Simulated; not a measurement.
**C₃H₆Si: Born-Oppenheimer dynamics**

What does C₃H₆Si do in its first 20 fs at constant energy, with the temperature set to 1000 K?

Computed with an electronic-structure code, Gaussian basis. Level: PBE/def2-SVP.

## (1) The geometry

An earlier PBE0-D4 in a triple-zeta def2 set relaxation fixed the geometry.

SMILES `[SiH3]C1=CC1`, 10 atoms, charge 0, spin multiplicity 1.

Atoms are counted from 1 here; the program's logs count them from 0.

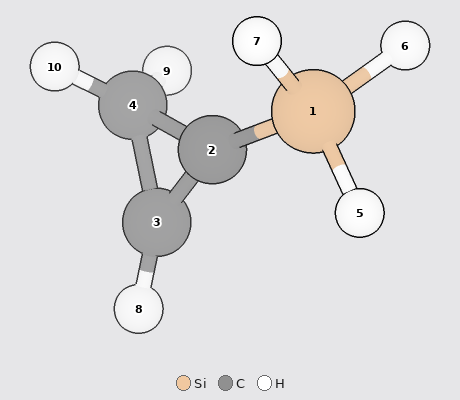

The structure; silicon light orange, carbon grey, hydrogen white; atoms are numbered from 1 in the order of the file.

## (2) Dynamics

The input, in.yaml:

```yaml
crystal:
  periodic: [false, false, false]
  atoms:
    - {symbol: Si, position_ang: [-0.976381, 0.983637, -0.918358]}
    - {symbol: C, position_ang: [0.023983, -0.235175, 0.016319]}
    - {symbol: C, position_ang: [0.356269, -1.448448, 0.329252]}
    - {symbol: C, position_ang: [1.132104, -0.413561, 1.046172]}
    - {symbol: H, position_ang: [-1.944557, 0.290226, -1.805775]}
    - {symbol: H, position_ang: [-1.710982, 1.852497, 0.037506]}
    - {symbol: H, position_ang: [-0.074170, 1.835967, -1.735593]}
    - {symbol: H, position_ang: [0.195984, -2.504021, 0.184017]}
    - {symbol: H, position_ang: [0.918652, -0.203767, 2.094080]}
    - {symbol: H, position_ang: [2.162199, -0.208553, 0.755380]}
basis:
  gaussian: {orbitals: def2-SVP}
hamiltonian: {xc: {name: PBE}}
md: {timestep: 1 fs, n_steps: 20, ensemble: nve, temperature: 1000, initial_velocities: maxwell_boltzmann, seed: 895}
```

Run with:

```
$ dft run in.yaml --threads 2 --pin off --events-out ev --progress --plain --max-ram 4352MiB
```

The log of the run:

```text
Functional definition: PBE
  name "PBE"
  cite "Perdew, Burke & Ernzerhof, Phys. Rev. Lett. 77, 3865 (1996) doi:10.1103/PhysRevLett.77.3865"
  parent pbe
  parameter kappa = 0.804
  parameter beta = 0.06672455060314922
  exchange = pbe_x(kappa = kappa, mu = beta*pi^2/3)
  correlation = pbe_c(beta = beta)
1018 factors; their error is unknown
mean field evaluation 1: about -11063.0385 eV, gradient 5.1e1 eV
mean field evaluation 2: about -11050.4657 eV, gradient 8.5e1 eV
mean field evaluation 4: about -11070.2367 eV, gradient 9.7e0 eV
mean field evaluation 8: about -11070.4852 eV, gradient 2.5e-1 eV
mean field evaluation 16: about -11070.4151 eV, gradient 1.9e-4 eV
mean field -11070.41509055 eV, -406.8302507808 hartree, gradient 4.9e-5 eV, S^2 0.000000; 0 other end points of the search recorded, 0 dependent functions left out
the calculation of the forces begins
reference -11070.41512591 eV, -406.8302520804 hartree; 19, 19 occupied and 71, 71 virtual orbitals, 1018 factors
md step     0: t =     0.00 fs  T =  1000.0 K  F+E_penalty+E_count = -11070.41509055 eV  E_kin = 1.034080 eV  conserved = -11069.38101056 eV  (27 SCF iters)
these checks for a lower state are left out or cut short: starts, cluster_reference, orbital_swaps, neighbouring_geometries, increment
1018 factors; their error is unknown
mean field -11070.41561636 eV, -406.8302701039 hartree, gradient 1.1e-5 eV, S^2 0.000000; 0 other end points of the search recorded, 0 dependent functions left out
the calculation of the forces begins
reference -11070.41565185 eV, -406.8302714082 hartree; 19, 19 occupied and 71, 71 virtual orbitals, 1018 factors
md step     1: t =     1.00 fs  T =   998.3 K  F+E_penalty+E_count = -11070.41561636 eV  E_kin = 1.032365 eV  conserved = -11069.38325134 eV  (30 SCF iters)
these checks for a lower state are left out or cut short: starts, cluster_reference, orbital_swaps, neighbouring_geometries, increment
1018 factors; their error is unknown
mean field evaluation 32: about -11070.3156 eV, gradient 1.2e-5 eV
mean field -11070.31557290 eV, -406.8265935746 hartree, gradient 1.2e-5 eV, S^2 0.000000; 0 other end points of the search recorded, 0 dependent functions left out
the calculation of the forces begins
reference -11070.31560848 eV, -406.8265948821 hartree; 19, 19 occupied and 71, 71 virtual orbitals, 1018 factors
md step     2: t =     2.00 fs  T =   903.1 K  F+E_penalty+E_count = -11070.31557290 eV  E_kin = 0.933857 eV  conserved = -11069.38171563 eV  (31 SCF iters)
these checks for a lower state are left out or cut short: starts, cluster_reference, orbital_swaps, neighbouring_geometries, increment
1018 factors; their error is unknown
mean field -11070.13981531 eV, -406.8201346023 hartree, gradient 1.2e-5 eV, S^2 0.000000; 0 other end points of the search recorded, 0 dependent functions left out
the calculation of the forces begins
reference -11070.13985095 eV, -406.8201359120 hartree; 19, 19 occupied and 71, 71 virtual orbitals, 1018 factors
md step     3: t =     3.00 fs  T =   736.9 K  F+E_penalty+E_count = -11070.13981531 eV  E_kin = 0.762055 eV  conserved = -11069.37775996 eV  (31 SCF iters)
these checks for a lower state are left out or cut short: starts, cluster_reference, orbital_swaps, neighbouring_geometries, increment
1018 factors; their error is unknown
mean field -11069.94988986 eV, -406.8131549707 hartree, gradient 1.3e-5 eV, S^2 0.000000; 0 other end points of the search recorded, 0 dependent functions left out
the calculation of the forces begins
reference -11069.94992554 eV, -406.8131562819 hartree; 19, 19 occupied and 71, 71 virtual orbitals, 1018 factors
md step     4: t =     4.00 fs  T =   556.7 K  F+E_penalty+E_count = -11069.94988986 eV  E_kin = 0.575681 eV  conserved = -11069.37420892 eV  (31 SCF iters)
these checks for a lower state are left out or cut short: starts, cluster_reference, orbital_swaps, neighbouring_geometries, increment
1018 factors; their error is unknown
mean field -11069.80139855 eV, -406.8076980159 hartree, gradient 1.3e-5 eV, S^2 0.000000; 0 other end points of the search recorded, 0 dependent functions left out
the calculation of the forces begins
reference -11069.80143428 eV, -406.8076993288 hartree; 19, 19 occupied and 71, 71 virtual orbitals, 1018 factors
md step     5: t =     5.00 fs  T =   414.4 K  F+E_penalty+E_count = -11069.80139855 eV  E_kin = 0.428492 eV  conserved = -11069.37290682 eV  (31 SCF iters)
these checks for a lower state are left out or cut short: starts, cluster_reference, orbital_swaps, neighbouring_geometries, increment
1018 factors; their error is unknown
mean field -11069.71496982 eV, -406.8045218185 hartree, gradient 1.3e-5 eV, S^2 0.000000; 0 other end points of the search recorded, 0 dependent functions left out
the calculation of the forces begins
reference -11069.71500558 eV, -406.8045231327 hartree; 19, 19 occupied and 71, 71 virtual orbitals, 1018 factors
md step     6: t =     6.00 fs  T =   329.7 K  F+E_penalty+E_count = -11069.71496982 eV  E_kin = 0.340946 eV  conserved = -11069.37402402 eV  (31 SCF iters)
these checks for a lower state are left out or cut short: starts, cluster_reference, orbital_swaps, neighbouring_geometries, increment
1018 factors; their error is unknown
mean field evaluation 64: about -11069.6742 eV, gradient 1.7e-4 eV
mean field -11069.67420524 eV, -406.8030237478 hartree, gradient 1.3e-5 eV, S^2 0.000000; 0 other end points of the search recorded, 0 dependent functions left out
the calculation of the forces begins
reference -11069.67424100 eV, -406.8030250622 hartree; 19, 19 occupied and 71, 71 virtual orbitals, 1018 factors
md step     7: t =     7.00 fs  T =   288.4 K  F+E_penalty+E_count = -11069.67420524 eV  E_kin = 0.298194 eV  conserved = -11069.37601092 eV  (31 SCF iters)
these checks for a lower state are left out or cut short: starts, cluster_reference, orbital_swaps, neighbouring_geometries, increment
1018 factors; their error is unknown
mean field -11069.65092141 eV, -406.8021680829 hartree, gradient 1.2e-5 eV, S^2 0.000000; 0 other end points of the search recorded, 0 dependent functions left out
the calculation of the forces begins
reference -11069.65095715 eV, -406.8021693964 hartree; 19, 19 occupied and 71, 71 virtual orbitals, 1018 factors
md step     8: t =     8.00 fs  T =   265.5 K  F+E_penalty+E_count = -11069.65092141 eV  E_kin = 0.274514 eV  conserved = -11069.37640733 eV  (31 SCF iters)
these checks for a lower state are left out or cut short: starts, cluster_reference, orbital_swaps, neighbouring_geometries, increment
1018 factors; their error is unknown
mean field -11069.64157685 eV, -406.8018246766 hartree, gradient 1.2e-5 eV, S^2 0.000000; 0 other end points of the search recorded, 0 dependent functions left out
the calculation of the forces begins
reference -11069.64161254 eV, -406.8018259884 hartree; 19, 19 occupied and 71, 71 virtual orbitals, 1018 factors
md step     9: t =     9.00 fs  T =   258.1 K  F+E_penalty+E_count = -11069.64157685 eV  E_kin = 0.266933 eV  conserved = -11069.37464395 eV  (31 SCF iters)
these checks for a lower state are left out or cut short: starts, cluster_reference, orbital_swaps, neighbouring_geometries, increment
1018 factors; their error is unknown
mean field -11069.67269595 eV, -406.8029682826 hartree, gradient 1.3e-5 eV, S^2 0.000000; 0 other end points of the search recorded, 0 dependent functions left out
the calculation of the forces begins
reference -11069.67273159 eV, -406.8029695921 hartree; 19, 19 occupied and 71, 71 virtual orbitals, 1018 factors
md step    10: t =    10.00 fs  T =   289.0 K  F+E_penalty+E_count = -11069.67269595 eV  E_kin = 0.298818 eV  conserved = -11069.37387785 eV  (30 SCF iters)
these checks for a lower state are left out or cut short: starts, cluster_reference, orbital_swaps, neighbouring_geometries, increment
1018 factors; their error is unknown
mean field -11069.75392251 eV, -406.8059533036 hartree, gradient 1.1e-5 eV, S^2 0.000000; 0 other end points of the search recorded, 0 dependent functions left out
the calculation of the forces begins
reference -11069.75395808 eV, -406.8059546106 hartree; 19, 19 occupied and 71, 71 virtual orbitals, 1018 factors
md step    11: t =    11.00 fs  T =   364.6 K  F+E_penalty+E_count = -11069.75392251 eV  E_kin = 0.376988 eV  conserved = -11069.37693430 eV  (31 SCF iters)
these checks for a lower state are left out or cut short: starts, cluster_reference, orbital_swaps, neighbouring_geometries, increment
1018 factors; their error is unknown
mean field evaluation 96: about -11069.8923 eV, gradient 2.3e0 eV
mean field -11069.84032278 eV, -406.8091284548 hartree, gradient 1.1e-5 eV, S^2 0.000000; 0 other end points of the search recorded, 0 dependent functions left out
the calculation of the forces begins
reference -11069.84035826 eV, -406.8091297589 hartree; 19, 19 occupied and 71, 71 virtual orbitals, 1018 factors
md step    12: t =    12.00 fs  T =   444.4 K  F+E_penalty+E_count = -11069.84032278 eV  E_kin = 0.459545 eV  conserved = -11069.38077736 eV  (31 SCF iters)
these checks for a lower state are left out or cut short: starts, cluster_reference, orbital_swaps, neighbouring_geometries, increment
1018 factors; their error is unknown
mean field -11069.87660188 eV, -406.8104616874 hartree, gradient 1.1e-5 eV, S^2 0.000000; 0 other end points of the search recorded, 0 dependent functions left out
the calculation of the forces begins
reference -11069.87663730 eV, -406.8104629888 hartree; 19, 19 occupied and 71, 71 virtual orbitals, 1018 factors
md step    13: t =    13.00 fs  T =   479.6 K  F+E_penalty+E_count = -11069.87660188 eV  E_kin = 0.495972 eV  conserved = -11069.38062962 eV  (31 SCF iters)
these checks for a lower state are left out or cut short: starts, cluster_reference, orbital_swaps, neighbouring_geometries, increment
1018 factors; their error is unknown
mean field -11069.86422556 eV, -406.8100068659 hartree, gradient 1.1e-5 eV, S^2 0.000000; 0 other end points of the search recorded, 0 dependent functions left out
the calculation of the forces begins
reference -11069.86426092 eV, -406.8100081654 hartree; 19, 19 occupied and 71, 71 virtual orbitals, 1018 factors
md step    14: t =    14.00 fs  T =   470.9 K  F+E_penalty+E_count = -11069.86422556 eV  E_kin = 0.486931 eV  conserved = -11069.37729495 eV  (31 SCF iters)
these checks for a lower state are left out or cut short: starts, cluster_reference, orbital_swaps, neighbouring_geometries, increment
1018 factors; their error is unknown
mean field -11069.85257118 eV, -406.8095785751 hartree, gradient 1.1e-5 eV, S^2 0.000000; 0 other end points of the search recorded, 0 dependent functions left out
the calculation of the forces begins
reference -11069.85260653 eV, -406.8095798744 hartree; 19, 19 occupied and 71, 71 virtual orbitals, 1018 factors
md step    15: t =    15.00 fs  T =   462.2 K  F+E_penalty+E_count = -11069.85257118 eV  E_kin = 0.477940 eV  conserved = -11069.37463166 eV  (31 SCF iters)
these checks for a lower state are left out or cut short: starts, cluster_reference, orbital_swaps, neighbouring_geometries, increment
1018 factors; their error is unknown
mean field evaluation 128: about -11069.8826 eV, gradient 3.1e-3 eV
mean field -11069.88257527 eV, -406.8106812052 hartree, gradient 1.1e-5 eV, S^2 0.000000; 0 other end points of the search recorded, 0 dependent functions left out
the calculation of the forces begins
reference -11069.88261070 eV, -406.8106825071 hartree; 19, 19 occupied and 71, 71 virtual orbitals, 1018 factors
md step    16: t =    16.00 fs  T =   491.1 K  F+E_penalty+E_count = -11069.88257527 eV  E_kin = 0.507808 eV  conserved = -11069.37476717 eV  (31 SCF iters)
these checks for a lower state are left out or cut short: starts, cluster_reference, orbital_swaps, neighbouring_geometries, increment
1018 factors; their error is unknown
mean field -11069.95285114 eV, -406.8132637957 hartree, gradient 1.1e-5 eV, S^2 0.000000; 0 other end points of the search recorded, 0 dependent functions left out
the calculation of the forces begins
reference -11069.95288671 eV, -406.8132651030 hartree; 19, 19 occupied and 71, 71 virtual orbitals, 1018 factors
1018 factors; their error is unknown
mean field -11069.95285114 eV, -406.8132637957 hartree, gradient 3.9e-5 eV, S^2 0.000000; 1 other end points of the search recorded, 0 dependent functions left out
the calculation of the forces begins
reference -11069.95288671 eV, -406.8132651030 hartree; 19, 19 occupied and 71, 71 virtual orbitals, 1018 factors
md step    17: t =    17.00 fs  T =   556.8 K  F+E_penalty+E_count = -11069.95285114 eV  E_kin = 0.575746 eV  conserved = -11069.37710470 eV  (28 SCF iters)
these checks for a lower state are left out or cut short: starts, cluster_reference, orbital_swaps, neighbouring_geometries, increment
1018 factors; their error is unknown
mean field evaluation 160: about -11070.0274 eV, gradient 3.1e-1 eV
mean field -11070.02768116 eV, -406.8160137483 hartree, gradient 1.1e-5 eV, S^2 0.000000; 0 other end points of the search recorded, 0 dependent functions left out
the calculation of the forces begins
reference -11070.02771693 eV, -406.8160150630 hartree; 19, 19 occupied and 71, 71 virtual orbitals, 1018 factors
md step    18: t =    18.00 fs  T =   626.8 K  F+E_penalty+E_count = -11070.02768116 eV  E_kin = 0.648136 eV  conserved = -11069.37954510 eV  (31 SCF iters)
these checks for a lower state are left out or cut short: starts, cluster_reference, orbital_swaps, neighbouring_geometries, increment
1018 factors; their error is unknown
mean field -11070.06870942 eV, -406.8175215092 hartree, gradient 1.1e-5 eV, S^2 0.000000; 0 other end points of the search recorded, 0 dependent functions left out
the calculation of the forces begins
reference -11070.06874539 eV, -406.8175228311 hartree; 19, 19 occupied and 71, 71 virtual orbitals, 1018 factors
md step    19: t =    19.00 fs  T =   665.6 K  F+E_penalty+E_count = -11070.06870942 eV  E_kin = 0.688274 eV  conserved = -11069.38043584 eV  (31 SCF iters)
these checks for a lower state are left out or cut short: starts, cluster_reference, orbital_swaps, neighbouring_geometries, increment
1018 factors; their error is unknown
mean field -11070.06078843 eV, -406.8172304181 hartree, gradient 1.1e-5 eV, S^2 0.000000; 0 other end points of the search recorded, 0 dependent functions left out
the calculation of the forces begins
reference -11070.06082454 eV, -406.8172317451 hartree; 19, 19 occupied and 71, 71 virtual orbitals, 1018 factors
1018 factors; their error is unknown
mean field evaluation 192: about -11070.0608 eV, gradient 1.4e-2 eV
mean field -11070.06078843 eV, -406.8172304181 hartree, gradient 3.9e-5 eV, S^2 0.000000; 1 other end points of the search recorded, 0 dependent functions left out
the calculation of the forces begins
reference -11070.06082454 eV, -406.8172317451 hartree; 19, 19 occupied and 71, 71 virtual orbitals, 1018 factors
md step    20: t =    20.00 fs  T =   658.9 K  F+E_penalty+E_count = -11070.06078843 eV  E_kin = 0.681319 eV  conserved = -11069.37946939 eV  (28 SCF iters)
Total energy: -11070.06082454 eV, -406.8172317451 hartree
Atom 0 at    -0.982952     0.945919    -0.920549 Å, force    -0.597148     2.093092    -0.473433 eV/Å
Atom 1 at     0.057774    -0.177461     0.007324 Å, force     0.782746    -0.092368     0.460527 eV/Å
Atom 2 at     0.343941    -1.420963     0.232883 Å, force     1.088541    -0.009634     2.023696 eV/Å
Atom 3 at     1.145466    -0.437510     1.140755 Å, force    -2.269852    -0.109002    -1.719562 eV/Å
Atom 4 at    -2.213876     0.376005    -1.641893 Å, force     0.518757    -0.003344     0.276441 eV/Å
Atom 5 at    -1.439871     1.983395     0.136433 Å, force     0.000246    -0.341578    -0.578894 eV/Å
Atom 6 at    -0.078124     1.705621    -1.925372 Å, force    -0.504099    -0.323126     0.320852 eV/Å
Atom 7 at     0.036167    -2.447998     0.127163 Å, force     0.002720    -0.720201    -0.186342 eV/Å
Atom 8 at     0.870935    -0.087765     2.149361 Å, force    -0.295013    -0.520973     0.258070 eV/Å
Atom 9 at     2.139996    -0.145845     0.873430 Å, force     1.273101     0.027134    -0.381355 eV/Å
Dipole moment:    -0.037389    -0.153372    -0.007775 e Å
```

Wall time 29 s (2 threads of Arm Neoverse V1, shared host).

## (3) The trajectory

Step by step, with energies from the first frame:

| time (fs) | T (K) | potential (meV) | conserved (meV) | C2–C4 (Å) |
| --- | --- | --- | --- | --- |
| 0.0 | 1000 | 0.0 | 0.00 | 1.523 |
| 1.0 | 998 | -0.5 | -2.24 | 1.509 |
| 2.0 | 903 | 99.5 | -0.71 | 1.495 |
| 3.0 | 737 | 275.3 | 3.25 | 1.484 |
| 4.0 | 557 | 465.2 | 6.80 | 1.475 |
| 5.0 | 414 | 613.7 | 8.10 | 1.468 |
| 6.0 | 330 | 700.1 | 6.99 | 1.463 |
| 7.0 | 288 | 740.9 | 5.00 | 1.461 |
| 8.0 | 265 | 764.2 | 4.60 | 1.462 |
| 9.0 | 258 | 773.5 | 6.37 | 1.463 |
| 10.0 | 289 | 742.4 | 7.13 | 1.465 |
| 11.0 | 365 | 661.2 | 4.08 | 1.468 |
| 12.0 | 444 | 574.8 | 0.23 | 1.473 |
| 13.0 | 480 | 538.5 | 0.38 | 1.479 |
| 14.0 | 471 | 550.9 | 3.72 | 1.488 |
| 15.0 | 462 | 562.5 | 6.38 | 1.501 |
| 16.0 | 491 | 532.5 | 6.24 | 1.517 |
| 17.0 | 557 | 462.2 | 3.91 | 1.535 |
| 18.0 | 627 | 387.4 | 1.47 | 1.554 |
| 19.0 | 666 | 346.4 | 0.58 | 1.574 |
| 20.0 | 659 | 354.3 | 1.54 | 1.592 |

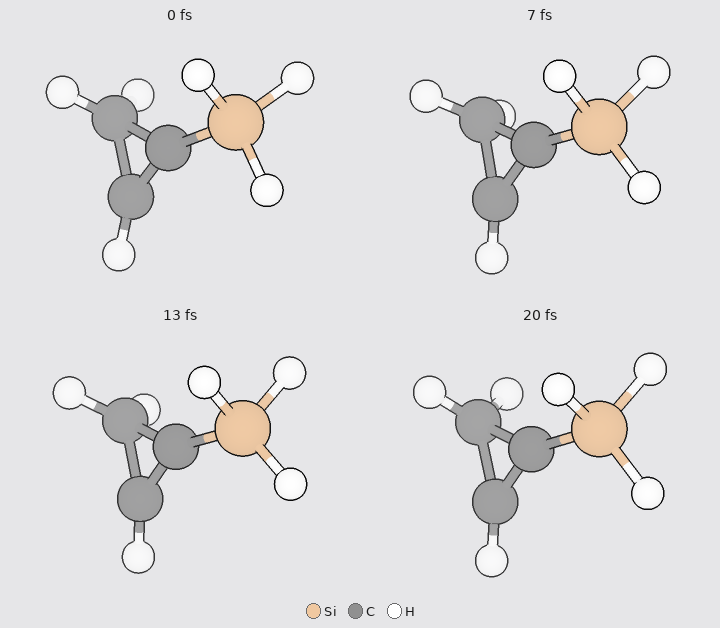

Four frames; sticks are those of the first frame.

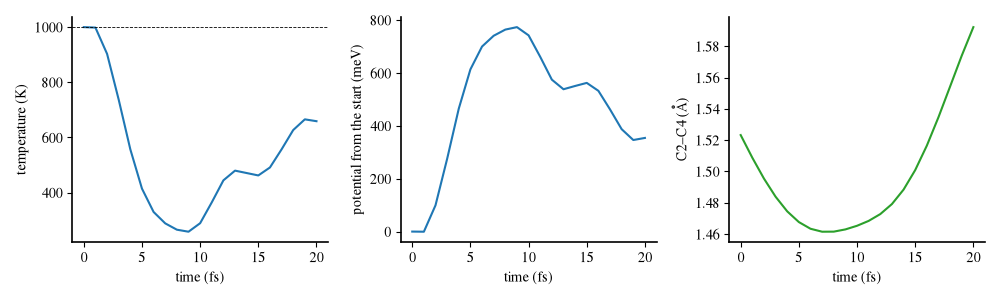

Temperature (the set value dashed), potential energy and the bond that swings most.

Positions (Å) and forces (eV/Å) at 20.0 fs:

```xyz
10

Si   -0.983    0.946   -0.921   -0.597    2.093   -0.473
C     0.058   -0.177    0.007    0.783   -0.092    0.461
C     0.344   -1.421    0.233    1.089   -0.010    2.024
C     1.145   -0.438    1.141   -2.270   -0.109   -1.720
H    -2.214    0.376   -1.642    0.519   -0.003    0.276
H    -1.440    1.983    0.136    0.000   -0.342   -0.579
H    -0.078    1.706   -1.925   -0.504   -0.323    0.321
H     0.036   -2.448    0.127    0.003   -0.720   -0.186
H     0.871   -0.088    2.149   -0.295   -0.521    0.258
H     2.140   -0.146    0.873    1.273    0.027   -0.381
```

## (4) Outcome

| quantity | value |
| --- | --- |
| length | 20 steps of 1.0 fs |
| temperature, first and last frame | 1000, 659 K |
| temperature, second half | mean 501 K, from 289 to 666 K |
| swing of the potential | 774 meV |
| largest change of the conserved energy | 8.10 meV |
| range of C2–C4 | 1.461 to 1.592 Å |

In words: The temperature starts at 1000 K and ranges from 258 to 1000 K; in so small a system it swings widely. The conserved energy moves by 8.10 meV, 1.0 % of the potential's swing, so the step is short enough for this stretch. C2–C4 swings most, by 0.13 Å; no bond breaks. A run of 20 fs gives no averages.
